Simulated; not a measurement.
## CaCrF$_{6}$: single-point calculation (part 1 of 2)

CaCrF$_{6}$ (R-3, 8 atoms in the cell), computed with DFT PBEsol, spin-orbit coupling, plane waves, PAW.

The structure derives from an entry of the Crystallography Open Database. It belongs to a series of runs on one base structure; here: spin-orbit coupling, direction held. Figures and captions count atoms from 1; the log counts them from 0 in places.

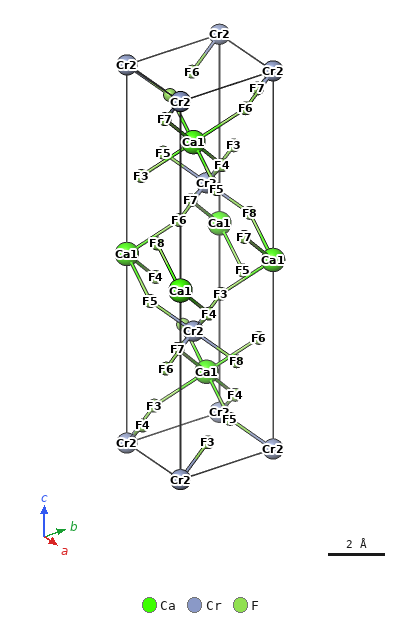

Figure 1. The structure (ball-and-stick view of the cell 3 times as large as that of the calculation, set on its symmetry axes, seen slightly off an axis; atoms are numbered from 1 in the order of the input). Near neighbours in the crystal (not all of them lie inside the picture): Ca has 6 F at 2.29 Å; Cr has 6 F at 1.90 Å; F has 1 Ca at 2.29 Å and 1 Cr at 1.90 Å.

The input
```yaml
crystal:
  lattice:
    - [2.66799995, 1.54037049, 4.7176705]
    - [-2.66799995, 1.54037049, 4.7176705]
    - [0.0, -3.08074098, 4.7176705]
  atoms:
    - { symbol: Ca, position: [0.5, 0.5, 0.5] }
    - { symbol: Cr, position: [0.0, 0.0, 0.0], spin: 2.0, spin_axis: [0.57735, 0.57735, 0.57735] }
    - { symbol: F, position: [0.22, 0.63, 0.925] }
    - { symbol: F, position: [0.925, 0.22, 0.63] }
    - { symbol: F, position: [0.63, 0.925, 0.22] }
    - { symbol: F, position: [0.78, 0.37, 0.075] }
    - { symbol: F, position: [0.075, 0.78, 0.37] }
    - { symbol: F, position: [0.37, 0.075, 0.78] }
basis:
  ecutwfc: 420
  ecutrho_ratio: 4
kpoints:
  mp_grid: { grid: [4, 4, 4] }
hamiltonian:
  xc: pbesol
scf:
  occupations: { method: gaussian, width: 0.05 }
  lower_state_search: "off"
  max_iter: 150
output:
  forces: true
  stress: true
  eigenvalues: true
  populations: true
  hubbard: { sites: [{ site: 1, l: d }] }
magnetization:
  noncollinear: true
  spin_orbit: true
  spin_locking: { lock_directions: true }
```

Hardware: 4 threads of Intel Xeon (Sapphire Rapids), 16 GiB of memory available, shared host.

Launched with:
```bash
dft run input.yaml --threads 4 --pin off --max-ram 6144MiB --backend cpu --events-out ev --progress --plain --runs-dir out
```

What the program printed
```
Warning: output.stress: scf.convergence.dr2_threshold = 1e-7 eV (the SCF's general default) is looser than the 8e-10 eV advised for a printed stress (1e-10 eV for each atom of the cell: 8). What an SCF threshold leaves in a stress goes as its square root, and in the free energy as the threshold itself, and one threshold admits the most on a small cell: of the crystals measured, under no hybrid functional and no lock of the moments, on runs that ended without the residual-converged pass, on stresses that held no estimate of that error, the worst erred by over 100 MPa in a component at 1e-7 eV an atom and by under 5 at 1e-10. Set scf.convergence.dr2_threshold to 8e-10 eV or tighter. The threshold is an SCF's pass mark: one that does not reach it within its budget of iterations ends unconverged, or closes short of it on a stop that the run arms, and scf.convergence.dr2_threshold's page says what that costs each kind of run
Warning: output.stress: the lock of the moments that magnetization.spin_locking holds to the close lets an SCF meet its threshold on dr2 anywhere within the lock's freeze window, and the stress can move with the moments there: no threshold on dr2 bounds that. The window is the square root of the freeze energy over magnetization.spin_locking.lambda. Set magnetization.spin_locking.freeze_energy_tol to 1e-7 of magnetization.spin_locking.lambda or tighter (1e-7 eV at magnetization.spin_locking.lambda's default), and hold the SCF's own gates tight with it: the threshold on dr2 and, on a non-collinear run, whose gate on the magnetisation can be let go, scf.convergence.magnetization_residual_energy_tol, under 2e-7 eV over the cell's volume in cubic angstroms (a run under these bars is not thereby shown to hold its stress)
Engine: dft, x86_64-unknown-linux-gnu
Pseudopotentials: kind: paw_fr
Pseudopotential: Ca, paw_fr, valence charge 10, recommended cutoff 420 eV (normal), Ca.paw#standard-fr
Pseudopotential: Cr, paw_fr, valence charge 14, recommended cutoff 420 eV (normal), Cr.paw#standard-fr
Pseudopotential: F, paw_fr, valence charge 7, recommended cutoff 420 eV (normal), F.paw#standard-fr
Functional definition: PBEsol
  exchange = pbesol_x
  correlation = pbesol_c
Crystal: 8 atoms, lattice volume = 116.330 Å³
Basis set: ecut = 420 eV, 2265 PW (Γ), exchange–correlation on 80×80×80 points (8 copies of the dense FFT grid, shifted against one another)
Bands: 82, of which v1, the nominal top of the filled ones, is band 66 counted from 1 (65 counted from 0)
Symmetry: 2 space group operations
Magnetic group: BNS 2.4 (UNI 4), of the structure as read, at distance tolerance 4.9e-5 Å
k-points: 36 of 64
Projection manifold: j_resolved (fully-relativistic pseudo-atomic orbitals)
Non-local potential: Ca, projectors of the file, l = 0: 3, l = 1: 4, l = 2: 4
Non-local potential: Cr, projectors of the file, l = 0: 3, l = 1: 4, l = 2: 6, l = 3: 2
Non-local potential: F, projectors of the file, l = 0: 2, l = 1: 4, l = 2: 2
PAW form: soft (Blöchl's): semilocal exchange-correlation on the pseudo side does not see the compensation charge
PAW frozen core: Ca, regenerated for the run's functional, and the local potential with it (the file was generated under x = pbe(κ = 0.804, μ = 0.2195149727645171), c = pbe(β = 0.06672455060314922))
PAW frozen core: Cr, regenerated for the run's functional, and the local potential with it (the file was generated under x = pbe(κ = 0.804, μ = 0.2195149727645171), c = pbe(β = 0.06672455060314922))
PAW frozen core: F, regenerated for the run's functional, and the local potential with it (the file was generated under x = pbe(κ = 0.804, μ = 0.2195149727645171), c = pbe(β = 0.06672455060314922))
PAW one-centre angular grid: Ca, 110 points (default); XC on 64 Gauss nodes
PAW one-centre angular grid: Cr, 590 points (default); XC on 64 Gauss nodes
PAW one-centre angular grid: F, 110 points (default); XC on 64 Gauss nodes
Initial density: superposition of atomic densities (chi_scale 0.1, normalization cell, long waves kept (reshape's long-wave potential 0.01 eV rms))
Starting moments: Σ|m| = 2 μB on 1 of 8 sites
Initial wavefunctions: pseudopotential atomic-orbital guess
Functional: x = pbesol(κ = 0.804, μ = 0.12345679012345678), c = pbesol(β = 0.046)
SCF iter   1: F=-9927.269487 eV  HF=-9957.836892 eV  |F-HF|=3.06e1  |Δ(HF+E_count)|=         —  Δρ=1.65e-1  dr2=3.22e1  dr2_m=1.16e-1  ethr=3.10e-3  |M|=2.00e0 ∫|m|=2.29e0 μB  |m|>n=0.0e0 m-floor=0.0e0 τ_xc=4.4e-4 mc-row=0.0e0  β_m=0.30  ⟨swp⟩=7.8  Hψ=15634  notcnv=0  defer=110
preconditioner: auto → Kerker (q_TF=auto, 2.482 Å⁻¹)  [metal: Δε(μ)=0.041 eV  Ē_g=11.225 eV  σ=0.050 eV  W_gap=0.38  n_scr=26 (ndim 8)  ℏωp=25.8 eV  f_vac=0.078  D(μ)=7.50/eV (n_scr^D=70)]
spin=Noncollinear: Kerker preconditioning applied to the charge; magnetization (m_x, m_y, m_z) channels mix plain (no charge-response kernel on spin).
SCF iter   2: F=-9949.296303 eV  HF=-9954.162581 eV  |F-HF|=4.87e0  |Δ(HF+E_count)|=    3.67e0  Δρ=5.96e-2  dr2=6.11e0  dr2_m=9.17e-2  ethr=3.10e-3  |M|=2.00e0 ∫|m|=2.15e0 μB  |m|>n=0.0e0 m-floor=0.0e0 τ_xc=1.2e-3 mc-row=0.0e0  β_m=0.29  ⟨swp⟩=3.0  Hψ=6201  notcnv=0  defer=360
SCF iter   3: F=-9951.475939 eV  HF=-9953.621683 eV  |F-HF|=2.15e0  |Δ(HF+E_count)|=   5.41e-1  Δρ=3.75e-2  dr2=2.98e0  dr2_m=4.48e-2  ethr=3.10e-3  |M|=2.00e0 ∫|m|=2.18e0 μB  |m|>n=0.0e0 m-floor=0.0e0 τ_xc=1.2e-3 mc-row=0.0e0  β_m=0.63  ⟨swp⟩=2.1  Hψ=3724  notcnv=0  defer=352
SCF iter   4: F=-9952.471554 eV  HF=-9953.005816 eV  |F-HF|=5.34e-1  |Δ(HF+E_count)|=   6.16e-1  Δρ=1.92e-2  dr2=6.85e-1  dr2_m=1.04e-3  ethr=3.10e-3  |M|=2.00e0 ∫|m|=2.23e0 μB  |m|>n=0.0e0 m-floor=0.0e0 τ_xc=1.3e-3 mc-row=0.0e0  β_m=0.77  ⟨swp⟩=2.9  Hψ=5858  notcnv=0  defer=288
SCF iter   5: F=-9952.782932 eV  HF=-9952.807038 eV  |F-HF|=2.41e-2  |Δ(HF+E_count)|=   1.99e-1  Δρ=6.23e-3  dr2=8.79e-2  dr2_m=1.54e-3  ethr=1.04e-3  |M|=2.00e0 ∫|m|=2.22e0 μB  |m|>n=0.0e0 m-floor=0.0e0 τ_xc=1.5e-3 mc-row=0.0e0  β_m=0.88  ⟨swp⟩=2.0  Hψ=3672  notcnv=0  defer=288
SCF iter   6: F=-9952.793842 eV  HF=-9952.802562 eV  |F-HF|=8.72e-3  |Δ(HF+E_count)|=   4.48e-3  Δρ=5.76e-3  dr2=2.39e-2  dr2_m=4.97e-3  ethr=1.33e-4  |M|=2.00e0 ∫|m|=2.21e0 μB  |m|>n=0.0e0 m-floor=0.0e0 τ_xc=1.5e-3 mc-row=0.0e0  β_m=0.74  ⟨swp⟩=2.2  Hψ=4544  notcnv=0  defer=288
SCF iter   7: F=-9952.805394 eV  HF=-9952.802681 eV  |F-HF|=2.71e-3  |Δ(HF+E_count)|=   1.19e-4  Δρ=1.52e-3  dr2=3.30e-3  dr2_m=1.98e-5  ethr=3.62e-5  |M|=2.00e0 ∫|m|=2.21e0 μB  |m|>n=0.0e0 m-floor=0.0e0 τ_xc=1.6e-3 mc-row=0.0e0  β_m=0.86  ⟨swp⟩=2.0  Hψ=5148  notcnv=0  defer=288
SCF iter   8: F=-9952.806508 eV  HF=-9952.805981 eV  |F-HF|=5.27e-4  |Δ(HF+E_count)|=   3.30e-3  Δρ=7.99e-4  dr2=7.95e-4  dr2_m=4.55e-5  ethr=4.99e-6  |M|=2.00e0 ∫|m|=2.21e0 μB  |m|>n=0.0e0 m-floor=0.0e0 τ_xc=1.6e-3 mc-row=0.0e0  β_m=0.93  ⟨swp⟩=2.0  Hψ=3907  notcnv=0  defer=288
SCF iter   9: F=-9952.806841 eV  HF=-9952.806775 eV  |F-HF|=6.58e-5  |Δ(HF+E_count)|=   7.94e-4  Δρ=3.24e-4  dr2=6.85e-5  dr2_m=2.03e-5  ethr=1.21e-6  |M|=2.00e0 ∫|m|=2.21e0 μB  |m|>n=0.0e0 m-floor=0.0e0 τ_xc=1.5e-3 mc-row=0.0e0  β_m=0.97  ⟨swp⟩=2.0  Hψ=4022  notcnv=0  defer=288
SCF iter  10: F=-9952.806834 eV  HF=-9952.806864 eV  |F-HF|=2.96e-5  |Δ(HF+E_count)|=   8.88e-5  Δρ=3.07e-4  dr2=5.94e-5  dr2_m=1.66e-5  ethr=1.04e-7  |M|=2.00e0 ∫|m|=2.21e0 μB  |m|>n=0.0e0 m-floor=0.0e0 τ_xc=1.5e-3 mc-row=0.0e0  β_m=0.77  ⟨swp⟩=2.0  Hψ=5015  notcnv=0  defer=288
SCF iter  11: F=-9952.806866 eV  HF=-9952.806865 eV  |F-HF|=3.24e-7  |Δ(HF+E_count)|=   1.58e-6  Δρ=1.25e-4  dr2=9.72e-6  dr2_m=3.18e-6  ethr=8.99e-8  |M|=2.00e0 ∫|m|=2.21e0 μB  |m|>n=0.0e0 m-floor=0.0e0 τ_xc=1.5e-3 mc-row=0.0e0  β_m=0.89  ⟨swp⟩=2.3  Hψ=4292  notcnv=0  defer=288
SCF iter  12: F=-9952.806871 eV  HF=-9952.806871 eV  |F-HF|=2.11e-7  |Δ(HF+E_count)|=   5.26e-6  Δρ=6.89e-5  dr2=1.91e-6  dr2_m=1.23e-6  ethr=1.47e-8  |M|=2.00e0 ∫|m|=2.21e0 μB  |m|>n=0.0e0 m-floor=0.0e0 τ_xc=1.5e-3 mc-row=0.0e0  β_m=0.91  ⟨swp⟩=2.0  Hψ=5001  notcnv=0  defer=288
SCF iter  13: F=-9952.806871 eV  HF=-9952.806871 eV  |F-HF|=2.18e-7  |Δ(HF+E_count)|=   3.52e-7  Δρ=4.91e-5  dr2=1.00e-6  dr2_m=6.80e-7  ethr=2.89e-9  |M|=2.00e0 ∫|m|=2.21e0 μB  |m|>n=0.0e0 m-floor=0.0e0 τ_xc=1.5e-3 mc-row=0.0e0  β_m=0.85  ⟨swp⟩=2.4  Hψ=4917  notcnv=0  defer=288
SCF iter  14: F=-9952.806871 eV  HF=-9952.806871 eV  |F-HF|=3.53e-8  |Δ(HF+E_count)|=   1.72e-7  Δρ=1.95e-5  dr2=1.84e-7  dr2_m=1.02e-7  ethr=1.52e-9  |M|=2.00e0 ∫|m|=2.21e0 μB  |m|>n=0.0e0 m-floor=0.0e0 τ_xc=1.5e-3 mc-row=0.0e0  β_m=0.92  ⟨swp⟩=2.0  Hψ=4985  notcnv=0  defer=288
SCF iter  15: F=-9952.806871 eV  HF=-9952.806871 eV  |F-HF|=1.19e-8  |Δ(HF+E_count)|=   6.75e-8  Δρ=6.83e-6  dr2=3.30e-8  dr2_m=9.40e-9  ethr=1.52e-10  |M|=2.00e0 ∫|m|=2.21e0 μB  |m|>n=0.0e0 m-floor=0.0e0 τ_xc=1.5e-3 mc-row=0.0e0  ⟨swp⟩=12.2  Hψ=14336  notcnv=0
SCF 1 converged in 15 iterations: F = -9952.806871 eV  dr2 = 3.30e-8
  greatest PAW one-centre occupation: 1.000 electrons in one spin orbital (limit 2), on the Cr atom at site 1 (counted from 0), in its partial waves of l = 0
```

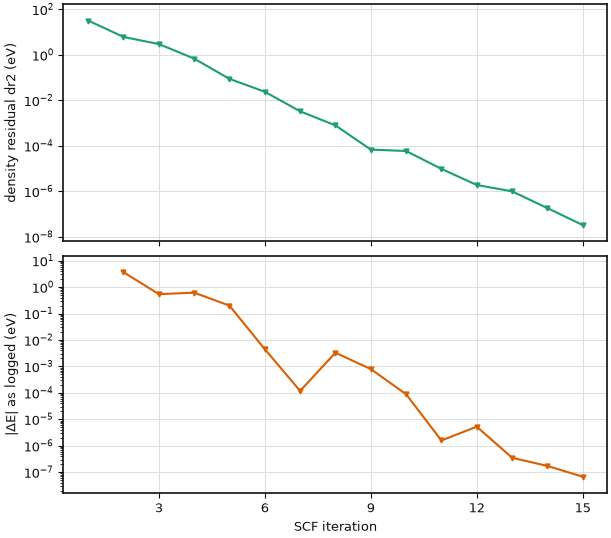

Figure 2. Convergence of the self-consistent field: density residual dr2 and size of the energy change against the SCF iteration. The residual falls at every step.

```
SCF converged after 15 iterations
Stability not checked: this state was not tested for a lower state beside it, because a magnetisation constraint still acts at the end of the SCF (magnetization_constraint; see scf.lower_state_search)
Magnetization: |M| = 1.9988 μB,  M = (+1.1544, +1.1541, +1.1536) μB
Absolute magnetization: 2.2203 μB (∫|m|, with the PAW one-centre terms)
  site 0: m = (+0.0011, +0.0012, +0.0012) μB, |m| = 0.0020 μB  (R = 0.95 Å)
  site 1: m = (+0.9736, +0.9736, +0.9733) μB, |m| = 1.6862 μB  (R = 0.78 Å)
  site 2: m = (-0.0022, -0.0023, -0.0025) μB, |m| = 0.0041 μB  (R = 0.78 Å)
  site 3: m = (-0.0024, -0.0023, -0.0024) μB, |m| = 0.0041 μB  (R = 0.78 Å)
  site 4: m = (-0.0027, -0.0028, -0.0025) μB, |m| = 0.0046 μB  (R = 0.78 Å)
  site 5: m = (-0.0022, -0.0023, -0.0025) μB, |m| = 0.0041 μB  (R = 0.78 Å)
  site 6: m = (-0.0024, -0.0023, -0.0024) μB, |m| = 0.0041 μB  (R = 0.78 Å)
  site 7: m = (-0.0027, -0.0028, -0.0025) μB, |m| = 0.0046 μB  (R = 0.78 Å)
--- Magnetisation constraints (ε_frz = 1.0e-4 eV) ---
  site  kind           target                            achieved (μB)             |Δ|max (μB)  g (eV/μB)                    λ_eff  esc  ok   flags
  1     per_site_axis  ê (+0.577, +0.577, +0.577) ≥0.00  (+0.974, +0.974, +0.973)  2.09e-4      (+2.3e-4, +1.9e-4, -4.2e-4)  1.000  0    yes
Free energy (F): -9952.806871 eV
Harris-Foulkes:  -9952.806871 eV  (|F-HF|=1.19e-8)
Internal energy: -9952.788799 eV  (E = F + TS)
E sigma→0 (E₀):  -9952.797835 eV
Entropy (-TS):   -0.018072 eV (-2.259 meV/atom)
Fermi energy:    2.366365 eV
```

Timing: the run behind this (8 atoms in its input) took 36 s (wall time) on 4 threads of Intel Xeon Platinum 8488C (Sapphire Rapids). The machine was shared with other jobs. The program was a development build.
